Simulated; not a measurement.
# H₂: Seebeck coefficient of electrons by PBEsol and r²SCAN

H₂ (space group I4/mmm, No. 139); a = 3.554 Å and c = 4.483 Å. The same cell, computed in the unnamed code with PBEsol and r²SCAN; rigid bands, constant relaxation time.

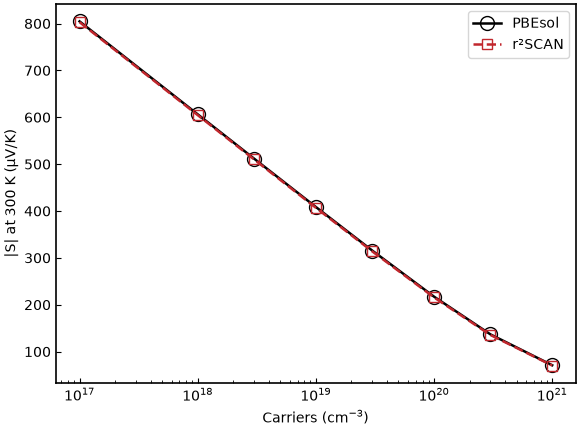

```
functional  gap (eV)  |S| at 10²⁰ cm⁻³ (µV/K)
    PBEsol      8.97                      217
    r²SCAN      9.90                      216
```

The gap ranges from 8.97 to 9.90 eV, but |S| of electrons at 10²⁰ cm⁻³ differs by only 2 µV/K: with one kind of carrier S depends on the shape of its own band edge, not on the gap. A crystal with so wide a gap can hardly be doped like this; the curves show what its bands alone would give. The run says nothing on whether this crystal structure is the stable one.

Wall times in the study that this comes from, which may hold more runs than are used here (unnamed code, H, 2 atoms), all on 2 threads of Arm Neoverse N1, shared host:

| run | level | k-mesh | cutoff | dense mesh | runs | wall time |
| --- | --- | --- | --- | --- | --- | --- |
| SCF | PBEsol | 8×8×8 | 420 eV | – | 1 | 1.1 s |
| cell relaxation | PBEsol | 8×8×8 | 420 eV | – | 1 | 1.7 s |
| cell relaxation | PBEsol | 10×10×10 | 420 eV | – | 3 | 1.9 to 11 s each |
| SCF | PBEsol | 10×10×10 | 420 eV | – | 1 | 4.4 s |
| SCF, dense-mesh levels and bands, from a saved state | PBEsol | 10×10×10 | 420 eV | 16×16×16 | 1 | 2.9 s |
| SCF and states at listed k-points, from a saved state | PBEsol | 10×10×10 | 420 eV | – | 1 | 1.9 s |
| SCF | r2SCAN | 10×10×10 | 500 eV | – | 1 | 2.5 s |
| SCF, dense-mesh levels and bands, from a saved state | r2SCAN | 10×10×10 | 500 eV | 16×16×16 | 1 | 6.3 s |
| SCF and states at listed k-points, from a saved state | r2SCAN | 10×10×10 | 500 eV | – | 3 | 2.5 to 4.5 s each |
